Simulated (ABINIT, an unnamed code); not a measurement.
**NaAsF6 (Fm-3m): bands and cutoff in G0W0 with ABINIT**

What does each rung of G0W0 on NaAsF6 (Fm-3m) cost, and what does it buy?

Main program and level: ABINIT 10.8.3; LDA and many-body steps on it, plane waves.

### 1. The starting structure

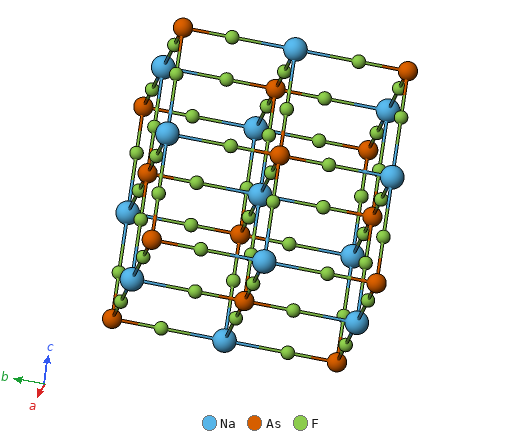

Start, viewed from a free direction; sodium blue, arsenic orange, fluorine green. This picture shows the conventional cell, with its axes. Some periodic images of atoms are drawn too.

The cell and positions are those that the Materials Project relaxed with its own functionals (PBE, PBE+U or r2SCAN), kept fixed.

### 2. Empty states on the mesh, 2×2×2 mesh, 260 bands

This step: ABINIT 10.8.3; DFT, LDA, plane waves, norm-conserving pseudopotentials.

The sums over transitions need many empty states on a uniform mesh; this step solves for them.

Input file run.abi:

```
acell 3*1.0 Angstrom
rprim 
  -0.000000000000 3.983049320000 3.983049320000
  3.983049320000 -0.000000000000 3.983049320000
  3.983049320000 3.983049320000 0.000000000000
ntypat 3
znucl 11 33 9
natom 8
typat 1 2 3 3 3 3 3 3
xred 
  0.500000000000 0.500000000000 0.500000000000
  0.000000000000 0.000000000000 0.000000000000
  0.781629880000 0.781629880000 0.218370120000
  0.218370120000 0.781629880000 0.218370120000
  0.781629880000 0.218370120000 0.218370120000
  0.218370120000 0.218370120000 0.781629880000
  0.781629880000 0.218370120000 0.781629880000
  0.218370120000 0.781629880000 0.781629880000
pp_dirpath "pseudos"
pseudos "Na.upf, As.upf, F.upf"
ecut 38
ngkpt 2 2 2
nshiftk 1
shiftk 0 0 0
kptopt 1
chksymbreak 0
iscf -2
irdden 1
istwfk *1
nband 260
nbdbuf 22
tolwfr 1e-09
nstep 60
prtvol 0
indata_prefix "in"
outdata_prefix "out"
tmpdata_prefix "tmp"
```

Command:

```
OMP_NUM_THREADS=1 mpirun -n 4 abinit run.abi > log
```

Numbers of over 12 decimals in the logs are rounded to 6 here.

The program printed:

```text
.Version 10.8.3 of ABINIT. v10.8.2 released Aug 2026.

 Symmetries : space group Fm -3 m (#225); Bravais cF (face-center cubic)
[... echo of the input left out ...]
== DATASET  1 ==================================================================
-   mpi_nproc: 4, omp_nthreads: 1 (-1 if OMP is not activated)
-    --> not optimal distribution: autoparal keyword recommended in input file <--

--- !DatasetInfo
iteration_state: {dtset: 1, }
dimensions: {natom: 8, nkpt: 3, mband: 260, nsppol: 1, nspinor: 1, nspden: 1, mpw: 9577, }
cutoff_energies: {ecut:  38.0, pawecutdg:  -1.0, }
[...]
2.88871    2.88871    2.89388    2.89388    2.89388    2.90615    2.94875    2.94972
   2.94974    2.94982    2.95434    2.95453    2.97086    2.97101    2.97217    2.97825
   2.97851    2.97995    2.98281    2.98303
 prteigrs : prtvol=0 or 1, do not print more k-points.

== END DATASET(S) ==============================================================
================================================================================

 -outvars: echo values of variables after computation  --------
            nband         260
             nkpt           3
          spgroup         225
 [... the other variables as echoed above ...]

 Calculation completed.
```

The job ended after 1.9 min (4 MPI ranks of Arm Neoverse V2, shared host; peak memory 0.52 GiB; 7.6 min of CPU time).

Numbers from this step:

```
gap                                                           : 5.286 eV
k of the valence top                                          : 0, 0, 0
k of the conduction bottom                                    : 0, 0, 0
least direct gap                                              : 5.286 eV
k points computed                                             : 3
lowest point of the top converged band, above the valence top : 80.3345 eV
```

On this mesh the gap is 5.286 eV.

The density comes from a self-consistent run that is not shown.

### 3. Screening, 2×2×2 mesh, 58 bands, screening to 62.6 eV

The RPA dielectric matrix is built and inverted for each q.

This step: RPA screening on LDA, plane waves, norm-conserving pseudopotentials.

run.abi: that of step 2 with these lines changed.

```diff
@@ -26,10 +26,11 @@
 chksymbreak 0
-iscf -2
-irdden 1
 istwfk *1
-nband 260
-nbdbuf 22
-tolwfr 1e-09
-nstep 60
-prtvol 0
+occopt 1
+irdwfk 1
+optdriver 3
+nband 58
+ecuteps 2.3
+inclvkb 2
+awtr 1
+symchi 1
 indata_prefix "in"
```

The program printed:

```text
.Version 10.8.3 of ABINIT. v10.8.2 released Aug 2026.

 Symmetries : space group Fm -3 m (#225); Bravais cF (face-center cubic)
[... echo of the input left out ...]
== DATASET  1 ==================================================================
-   mpi_nproc: 4, omp_nthreads: 1 (-1 if OMP is not activated)

--- !DatasetInfo
iteration_state: {dtset: 1, }
dimensions: {natom: 8, nkpt: 3, mband: 58, nsppol: 1, nspinor: 1, nspden: 1, mpw: 9577, }
cutoff_energies: {ecut:  38.0, pawecutdg:  -1.0, }
electrons: {nelect:   6.60000000E+01, charge:   0.00000000E+00, occopt:   1.00000000E+00, tsmear:   1.00000000E-02, }

 SCREENING: Calculation of the susceptibility and dielectric matrices

 Based on a program developped by R.W. Godby, V. Olevano, G. Onida, and L. Reining.
 Incorporated in ABINIT by V. Olevano, G.-M. Rignanese, and M. Torrent.
.Using double precision arithmetic ; gwpc =  8

[... cell and pseudopotentials left out ...]
--------------------------------------------------------------------------------

 ==== K-mesh for the wavefunctions ====
 Number of points in the irreducible wedge :     3
[... list of points left out ...]
 Together with 48 symmetry operations and time-reversal symmetry
 yields     8 points in the full Brillouin Zone.

 ==== Q-mesh for the screening function ====
 Number of points in the irreducible wedge :     3
[... list of points left out ...]
 Together with 48 symmetry operations and time-reversal symmetry
 yields     8 points in the full Brillouin Zone.

 setmesh: FFT mesh size selected  =    40x   40x   40
          total number of points  =        64000

 vcoul_init : cutoff-mode = AUXILIARY_FUNCTION
 q-points for optical limit:   1
     1)      0.000010    0.000020    0.000030

- screening: taking advantage of time-reversal symmetry
- Maximum band index for partially occupied states nbvw = 33
- Remaining bands to be divided among processors   nbcw = 25
- Number of bands treated by each node ~6

 Number of electrons calculated from density =   66.0000; Expected =   66.0000
 average of density, n =  0.077387
 r_s =    1.4557
 omega_plasma =   26.8343 [eV]

 calculating chi0 at frequencies [eV] :
  1    0.000000E+00    0.000000E+00
  2    0.000000E+00    2.683433E+01

--------------------------------------------------------------------------------
  q-point number  1        q = ( 0.000000, 0.000000, 0.000000) [r.l.u.]
--------------------------------------------------------------------------------
[... chi0 elements left out ...]
 For q-point:  0.000010 0.000020 0.000030
  dielectric constant =   1.6395
  dielectric constant without local fields =   1.7805

  Average fulfillment of the sum rule on Im[epsilon] for q-point    1 :     13.70  [%]
[... wings left out ...]
  q-point number  2        q = ( 0.500000, 0.000000, 0.000000) [r.l.u.]
--------------------------------------------------------------------------------
[... chi0 elements left out ...]
  Average fulfillment of the sum rule on Im[epsilon] for q-point    2 :     17.69  [%]

 [... 1 further q-points ...]
```

The job ended after 9.2 s (4 MPI ranks; peak memory 1.2 GiB; 36 s of CPU time).

Numbers from this step:

| Quantity | Value |
| --- | --- |
| ε∞ with local fields, on this mesh, along the program's q direction | 1.639 |
| the same without local fields | 1.780 |
| plasma frequency | 26.83 eV |
| plane waves in the screening matrix | 137 |

Local fields lower ε∞ by 8 %. On a Γ-centred mesh this coarse the value itself is usually too large, while a short band sum pulls it down.

### 4. 58 bands, 62.6 eV

The self-energy is evaluated for the states that the input lists, and the levels follow from it, in one-shot runs by the linearised quasiparticle equation.

This step: G0W0 on LDA, plane waves, norm-conserving pseudopotentials.

run.abi: that of step 3 with these lines changed.

```diff
@@ -29,8 +29,15 @@
 irdwfk 1
-optdriver 3
+optdriver 4
 nband 58
+gwcalctyp 0
+ecutsigx 38
+symsigma 1
+nkptgw 1
+kptgw 
+  0.0000000000 0.0000000000 0.0000000000
+bdgw 
+  31 35
 ecuteps 2.3
-inclvkb 2
-awtr 1
-symchi 1
+irdscr 1
+ppmodel 1
 indata_prefix "in"
```

The program printed:

```text
.Version 10.8.3 of ABINIT. v10.8.2 released Aug 2026.

 Symmetries : space group Fm -3 m (#225); Bravais cF (face-center cubic)
[... echo of the input left out ...]
== DATASET  1 ==================================================================
-   mpi_nproc: 4, omp_nthreads: 1 (-1 if OMP is not activated)

--- !DatasetInfo
iteration_state: {dtset: 1, }
dimensions: {natom: 8, nkpt: 3, mband: 58, nsppol: 1, nspinor: 1, nspden: 1, mpw: 9577, }
cutoff_energies: {ecut:  38.0, pawecutdg:  -1.0, }
electrons: {nelect:   6.60000000E+01, charge:   0.00000000E+00, occopt:   1.00000000E+00, tsmear:   1.00000000E-02, }

 SIGMA: Calculation of the GW corrections

 Based on a program developped by R.W. Godby, V. Olevano, G. Onida, and L. Reining.
 Incorporated in ABINIT by V. Olevano, G.-M. Rignanese, and M. Torrent.
.Using double precision arithmetic ; gwpc =  8

[... cell and pseudopotentials left out ...]
--------------------------------------------------------------------------------

 ==== K-mesh for the wavefunctions ====
 Number of points in the irreducible wedge :     3
[... list of points left out ...]
 Together with 48 symmetry operations and time-reversal symmetry
 yields     8 points in the full Brillouin Zone.

 ==== Q-mesh for screening function ====
 Number of points in the irreducible wedge :     3
[... list of points left out ...]
 Together with 48 symmetry operations and time-reversal symmetry
 yields     8 points in the full Brillouin Zone.

 vcoul_init : cutoff-mode = AUXILIARY_FUNCTION
 q-points for optical limit:   1
     1)      0.000010    0.000020    0.000030
 setmesh: FFT mesh size selected  =    60x   60x   60
          total number of points  =       216000

 Number of electrons calculated from density =   66.0000; Expected =   66.0000
 average of density, n =  0.077387
 r_s =    1.4557
 omega_plasma =   26.8343 [eV]

 === KS Band Gaps ===
  >>>> For spin  1
   Minimum direct gap =   5.2861 [eV], located at k-point      :   0.0000  0.0000  0.0000
   Fundamental gap    =   5.2861 [eV], Top of valence bands at :   0.0000  0.0000  0.0000
                                       Bottom of conduction at :   0.0000  0.0000  0.0000
 SIGMA fundamental parameters:
 PLASMON POLE MODEL  1
 number of plane-waves for SigmaX                 9577
 number of plane-waves for SigmaC and W            137
 number of plane-waves for wavefunctions          9577
 number of bands                                    58
 number of independent spin polarizations            1
 number of spinorial components                      1
 number of k-points in IBZ                           3
 number of q-points in IBZ                           3
 number of symmetry operations                      48
 number of k-points in BZ                            8
 number of q-points in BZ                            8
 number of frequencies for dSigma/dE                 9
 frequency step for dSigma/dE [eV]                0.25
 number of omega for Sigma on real axis              0
 max omega for Sigma on real axis  [eV]           0.00
 zcut for avoiding poles [eV]                     0.10

 EPSILON^-1 parameters (SCR file):
 dimension of the eps^-1 matrix on file            137
 dimension of the eps^-1 matrix used               137
 number of plane-waves for wavefunctions          9577
 number of bands                                    58
 number of q-points in IBZ                           3
 number of frequencies                               2
 number of real frequencies                          1
 number of imag frequencies                          1

 matrix elements of self-energy operator (all in [eV])

 Perturbative Calculation

--- !SelfEnergy_ee
iteration_state: {dtset: 1, }
kpoint     : [   0.000,    0.000,    0.000, ]
spin       : 1
KS_gap     :    5.286
QP_gap     :   11.405
Delta_QP_KS:    6.119
data: !SigmaeeData |
     Band     E0 <VxcDFT>   SigX SigC(E0)      Z dSigC/dE  Sig(E)    E-E0       E
       31  -3.964 -23.072 -30.801   4.423   0.825  -0.212 -25.800  -2.728  -6.692
       32  -3.964 -23.072 -30.801   4.423   0.825  -0.212 -25.800  -2.728  -6.692
       33  -3.964 -23.072 -30.801   4.423   0.825  -0.212 -25.800  -2.728  -6.692
       34   1.322 -18.169 -13.133  -1.219   0.888  -0.126 -14.778   3.391   4.713
       35   5.312  -9.938  -5.419  -1.491   0.911  -0.098  -7.180   2.758   8.070

== END DATASET(S) ==============================================================
================================================================================

 -outvars: echo values of variables after computation  --------
           etotal      0.0000000000E+00
            nband          58
             nkpt           3
          spgroup         225
 [... the other variables as echoed above ...]

 Calculation completed.
```

The job ended after 3.5 s (4 MPI ranks; peak memory 1.1 GiB).

Numbers from this step:

* G0W0 gap on the points computed: 11.41 eV
* starting gap on the mesh: 5.286 eV
* k of the valence top: 0, 0, 0
* k of the conduction bottom: 0, 0, 0
* Z at the valence top: 0.825
* Z at the conduction bottom: 0.888
* least direct G0W0 gap on the computed points: 11.41 eV

The gap on the mesh goes from 5.29 eV to 11.41 eV, a correction of +6.12 eV.

### 5. Screening, 2×2×2 mesh, 116 bands, screening to 114.3 eV

This step: RPA screening on LDA, plane waves, norm-conserving pseudopotentials.

run.abi: that of step 4 with these lines changed.

```diff
@@ -29,15 +29,8 @@
 irdwfk 1
-optdriver 4
-nband 58
-gwcalctyp 0
-ecutsigx 38
-symsigma 1
-nkptgw 1
-kptgw 
-  0.0000000000 0.0000000000 0.0000000000
-bdgw 
-  31 35
-ecuteps 2.3
-irdscr 1
-ppmodel 1
+optdriver 3
+nband 116
+ecuteps 4.2
+inclvkb 2
+awtr 1
+symchi 1
 indata_prefix "in"
```

The program printed:

```text
.Version 10.8.3 of ABINIT. v10.8.2 released Aug 2026.

 Symmetries : space group Fm -3 m (#225); Bravais cF (face-center cubic)
[... echo of the input left out ...]
== DATASET  1 ==================================================================
-   mpi_nproc: 4, omp_nthreads: 1 (-1 if OMP is not activated)

--- !DatasetInfo
iteration_state: {dtset: 1, }
dimensions: {natom: 8, nkpt: 3, mband: 116, nsppol: 1, nspinor: 1, nspden: 1, mpw: 9577, }
cutoff_energies: {ecut:  38.0, pawecutdg:  -1.0, }
electrons: {nelect:   6.60000000E+01, charge:   0.00000000E+00, occopt:   1.00000000E+00, tsmear:   1.00000000E-02, }

 SCREENING: Calculation of the susceptibility and dielectric matrices

 Based on a program developped by R.W. Godby, V. Olevano, G. Onida, and L. Reining.
 Incorporated in ABINIT by V. Olevano, G.-M. Rignanese, and M. Torrent.
.Using double precision arithmetic ; gwpc =  8

[... cell and pseudopotentials left out ...]
--------------------------------------------------------------------------------

 ==== K-mesh for the wavefunctions ====
 Number of points in the irreducible wedge :     3
[... list of points left out ...]
 Together with 48 symmetry operations and time-reversal symmetry
 yields     8 points in the full Brillouin Zone.

 ==== Q-mesh for the screening function ====
 Number of points in the irreducible wedge :     3
[... list of points left out ...]
 Together with 48 symmetry operations and time-reversal symmetry
 yields     8 points in the full Brillouin Zone.

 setmesh: FFT mesh size selected  =    40x   40x   40
          total number of points  =        64000

 vcoul_init : cutoff-mode = AUXILIARY_FUNCTION
 q-points for optical limit:   1
     1)      0.000010    0.000020    0.000030

- screening: taking advantage of time-reversal symmetry
- Maximum band index for partially occupied states nbvw = 33
- Remaining bands to be divided among processors   nbcw = 83
- Number of bands treated by each node ~20

 Number of electrons calculated from density =   66.0000; Expected =   66.0000
 average of density, n =  0.077387
 r_s =    1.4557
 omega_plasma =   26.8343 [eV]

 calculating chi0 at frequencies [eV] :
  1    0.000000E+00    0.000000E+00
  2    0.000000E+00    2.683433E+01

--------------------------------------------------------------------------------
  q-point number  1        q = ( 0.000000, 0.000000, 0.000000) [r.l.u.]
--------------------------------------------------------------------------------
[... chi0 elements left out ...]
 For q-point:  0.000010 0.000020 0.000030
  dielectric constant =   1.7338
  dielectric constant without local fields =   1.9147

  Average fulfillment of the sum rule on Im[epsilon] for q-point    1 :     32.28  [%]
[... wings left out ...]
  q-point number  2        q = ( 0.500000, 0.000000, 0.000000) [r.l.u.]
--------------------------------------------------------------------------------
[... chi0 elements left out ...]
  Average fulfillment of the sum rule on Im[epsilon] for q-point    2 :     37.35  [%]

 [... 1 further q-points ...]
```

It took 23 s on 4 MPI ranks; peak memory 1.4 GiB.

Numbers from this step:

```yaml
eps_infinity_with_local_fields_on_this_mesh_along_the_program_s_q_direction: 1.734
the_same_without_local_fields: 1.915
plasma_frequency: 26.83 eV
plane_waves_in_the_screening_matrix: 339
```

(Part 1 of 2 ends here.)

[Paths, hosts, dates, memory and timing lines, banners, echoed tables and standing remarks are left out of the program output.]

[Logs are printed without paths, hosts, clocks, repeated set-up lines and the standing remarks that a program may print on its own settings, such as how far it seeks lower states.]

[Runs of the session that timed out or met a known fault of the program may be left out.]

[Hosts, paths, dates, database ids (printed as entryN), source tags and the programs' standing remarks are cut or masked in the printed files.]

[G0W0 gaps are taken among the corrected bands and points alone; a level outside them can change the order at an edge.]

[Where the unnamed code stands beside ABINIT at settings called matched, ABINIT's density can come from a denser mesh and the files from another edition; pairs whose starting gaps differed by over 0.03 eV were left out, so agreement reads better than it is.]
